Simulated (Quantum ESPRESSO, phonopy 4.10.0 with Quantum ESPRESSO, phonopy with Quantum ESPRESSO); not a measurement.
# ZrO2 (Cubic zirconia): two roads to the force constants, part 4 of 4

Aim: phonons of ZrO2 (Cubic zirconia) by perturbation theory and by displaced supercells.

Quantum ESPRESSO 7.5; DFT LDA, scalar-relativistic, plane waves, PseudoDojo norm-conserving pseudopotentials.

So far. Step 9 (Modes with the sum rule): The rule moves no optical mode by more than 0.1 cm⁻¹. Step 12 (Modes along a direction of q (1 0 0)): The field moves one mode, from 265 to 667 cm⁻¹; the others stay. The relaxed cell has a = 5.024 Å (conventional setting).

The database entry behind the starting cell differs from later determinations by our own check (about 0.5 % short), so it need not match the best structure at ambient conditions.

## Step 16: Force constants by phonopy (continued)

No LO-TO term; unit eigenvectors of the mass-weighted matrix. The modes at Γ (shares of kinetic energy by element, %):

```
mode  frequency (cm⁻¹)  symmetry  Zr %  O %
   1               0.0       T1u    74   26
   2               0.0       T1u    74   26
   3               0.0       T1u    74   26
   4             265.4       T1u    26   74
   5             265.4       T1u    26   74
   6             265.4       T1u    26   74
   7             582.9       T2g     0  100
   8             582.9       T2g     0  100
   9             582.9       T2g     0  100
```

Frequencies (cm⁻¹) at each irreducible wavevector; negative means imaginary. Frequencies by wavevector:

```
q (fractions)  star  mode 1  mode 2  mode 3  mode 4  mode 5  mode 6  mode 7  mode 8  mode 9
        0 0 0     1       0       0       0   265.4   265.4   265.4   582.9   582.9   582.9
     -0.5 0 0     4   127.7   127.7   268.6   410.1   410.1   517.1   517.6   517.6     596
  -0.5 -0.5 0     3  -190.3     140     140   321.1   321.1   360.3   564.6   564.6   694.6
```

Phonopy, LO-TO term from ph.x's tensors. The phonon branches at the labelled points (cm⁻¹):

```
    point  branch 1  branch 2  branch 3  branch 4  branch 5  branch 6  branch 7  branch 8  branch 9
        Γ         0         0         0       265       265       583       583       583       667
        X      -190       140       140       321       321       360       565       565       695
        U        89       143       206       304       353       366       547       579       664
jump to K        89       143       206       304       353       366       547       579       664
        Γ         0         0         0       265       265       583       583       583       667
        L       128       128       269       410       410       517       518       518       596
        W       144       197       208       263       263       474       474       632       635
        X      -190       140       140       321       321       360       565       565       695
```

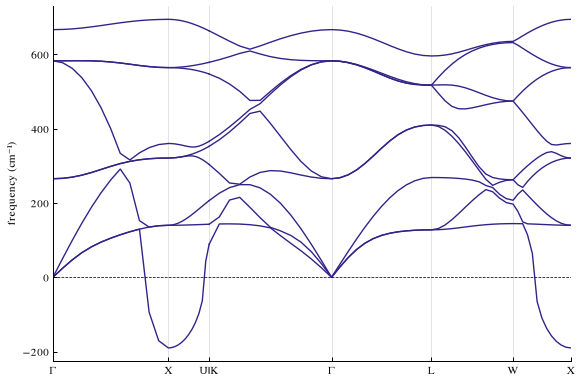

Phonon branches along the path.

The phonon density of states has structure finer than the step of the table below, so its rows give means over 100 cm⁻¹, whole bins alone (the curve runs from -194 to 725 cm⁻¹). Peaks (cm⁻¹: height): O 314.7: 0.0159, 580.7: 0.0290; Zr 135.4: 0.0424, 262.7: 0.0148.

Phonopy on the run's constants, 19x19x19 mesh, Gaussian sigma 6.6 cm-1. Table of phonon density of states by wavenumber; means over each step; values in 1/cm⁻¹/cell:

```
wavenumber (cm⁻¹)        O       Zr
             -100   3.6e-4        0
                0   1.7e-4   7.4e-5
              100  0.00110   0.0128
              200  0.00285  0.00877
              300   0.0117  0.00712
              400   0.0105   5.3e-4
              500   0.0108   8.3e-5
              600   0.0185   3.8e-4
```

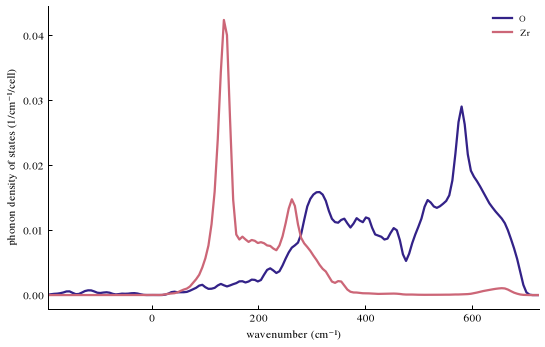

Phonon density of states against wavenumber.

The path and the densities of states were interpolated afterwards from the same force constants, with ph.x's ε∞ and Born charges for the LO-TO term.

## Step 17: Side by side: QE ph.x and QE displaced cells

Numbers from this step:

```yaml
root_mean_square_difference: 0.19 cm⁻¹
largest_difference: 0.38 cm⁻¹
root_mean_square_difference_on_the_path: 0.2 cm⁻¹
largest_difference_on_the_path: 1.1 cm⁻¹
```

The 12 of 24 modes that differ most. Frequencies side by side:

```
q (reciprocal lattice)  mode  QE ph.x (cm⁻¹)  QE displaced cells (cm⁻¹)
                 0 0 0     4             265                      265.4
                 0 0 0     5             265                      265.4
                 0 0 0     6             265                      265.4
              0 0 -0.5     1           127.5                      127.7
              0 0 -0.5     2           127.5                      127.7
              0 0 -0.5     3           268.4                      268.6
              0 0 -0.5     4           409.9                      410.1
              0 0 -0.5     5           409.9                      410.1
           0 -0.5 -0.5     1          -190.5                     -190.3
           0 -0.5 -0.5     2           139.8                        140
           0 -0.5 -0.5     3           139.8                        140
           0 -0.5 -0.5     4             321                      321.1
```

The two runs side by side. Further quantities:

```
                 quantity  QE ph.x  QE displaced cells
CPU time (s, shared host)      950                2300
```

The interpolated bands of the two lie on top of each other.

At the solved wavevectors the largest difference (acoustic modes at Γ apart) is 0.05 % of the highest mode.

## Step 18: Summary of results

```
space group after relaxation                                       : Fm-3m
volume per atom                                                    : 10.6 Å³
gap on the k-mesh                                                  : 3.36 eV
highest optical zone-centre mode (no LO-TO term)                   : 582.8 cm⁻¹
lowest optical zone-centre mode                                    : 265.0 cm⁻¹
highest mode moved by the LO-TO term                               : 666.7 cm⁻¹
mean high-frequency dielectric constant                            : 5.77
largest Born charge in size (third of the trace)                   : 5.74 e
mean static dielectric constant                                    : 36.5
q mesh                                                             : 2×2×2
lowest mode on the q mesh (acoustic ones at the zone centre apart) : -190.5 cm⁻¹
imaginary modes on the q mesh                                      : yes
```

What this shows: QE ph.x and QE displaced cells agree to 0.38 cm⁻¹ (0.05 % of the highest mode compared) on all solved modes but the acoustic ones at Γ, without the LO-TO term. ZrO2 (Cubic zirconia) is unstable: a mode solved on the 2×2×2 mesh is imaginary, 191i cm⁻¹; its spectrum reaches 695 cm⁻¹. At the LDA level the optical modes of ZrO2 (Cubic zirconia) at the zone centre (no LO-TO term) run from 265 to 583 cm⁻¹. Along the directions run, the highest mode that the macroscopic field moves lies at 667 cm⁻¹. Lattice motion raises the mean dielectric constant from 5.770 to 36.53. The Born charge of Zr is 5.742 e against a formal charge of +4: displacements drive charge along the bonds, a mark of mixed ionic and covalent bonding and of large LO-TO splittings. The most unstable solved mode lies at q = (0, -0.5, -0.5), on the zone boundary, so the distortion that it points to doubles the cell. Of the 6 optical modes, 3 are infrared active alone and 3 are Raman active alone; inversion symmetry keeps the two sets apart. QE ph.x took 2.4 times less CPU time on a shared host, ground state included. These are harmonic frequencies at zero temperature: anharmonic shifts and linewidths and thermal expansion are left out. The q mesh stands for a supercell only 7.1 Å across, so branches between the solved wavevectors are rough.

Figure made from data computed with phonopy 4.10.0 with Quantum ESPRESSO.

Wall times in the study that this comes from, which may hold more runs than are used here (LDA, ZrO2), on shared hosts:

| program | run | atoms | k-mesh | cutoff | q-mesh | supercell | hardware | runs | wall time |
| --- | --- | --- | --- | --- | --- | --- | --- | --- | --- |
| Quantum ESPRESSO's pw.x | SCF | 3 | 6×6×6 | 84 Ry | – | – | 4 MPI ranks of AMD EPYC 9R45 (Zen 5) | 1 | 2.4 s |
| Quantum ESPRESSO's pw.x | cell relaxation | 3 | 8×8×8 | 101 Ry | – | – | 4 MPI ranks of AMD EPYC 9R45 (Zen 5) | 1 | 24 s |
| Quantum ESPRESSO's pw.x | SCF | 3 | 8×8×8 | 84 Ry | – | – | 4 MPI ranks of AMD EPYC 9R45 (Zen 5) | 1 | 4.4 s |
| Quantum ESPRESSO's ph.x | phonons by linear response | 3 | 8×8×8 | 84 Ry | 2×2×2 | – | 4 MPI ranks of AMD EPYC 9R45 (Zen 5) | 1 | 3.9 min |
| Quantum ESPRESSO's q2r.x | real-space force constants | 3 | 8×8×8 | 84 Ry | 2×2×2 | – | 1 thread of AMD EPYC 9R45 (Zen 5) | 1 | 0.62 s |
| Quantum ESPRESSO's matdyn.x | phonon dispersion | 3 | 8×8×8 | 84 Ry | 2×2×2 | – | 1 thread of AMD EPYC 9R45 (Zen 5) | 2 | 0.61 to 0.62 s each |
| Quantum ESPRESSO's matdyn.x | phonon density of states | 3 | 8×8×8 | 84 Ry | 2×2×2 | – | 1 thread of AMD EPYC 9R45 (Zen 5) | 1 | 13 s |
| Quantum ESPRESSO's dynmat.x | zone-centre modes, IR and Raman | 3 | 8×8×8 | 84 Ry | – | – | 1 thread of AMD EPYC 9R45 (Zen 5) | 3 | 0.58 to 0.61 s each |
| Quantum ESPRESSO's pw.x | SCF | 24 in the unit cell | 4×4×4 | 84 Ry | – | 2×2×2 | 1 thread of AMD EPYC 9R45 (Zen 5) | 2 | 17 to 21 min each |

Each time is that of one step. Some steps read the files of earlier runs, which need not all be listed here.

[Host names and launcher messages were left out of these logs when they were recorded.]

[Logs are printed without paths, hosts, clocks, repeated set-up lines and the standing remarks that a program may print on its own settings, such as how far it seeks lower states.]

[Hosts, paths, dates, database ids (printed as entryN), source tags and the programs' standing remarks are cut or masked in the printed files.]
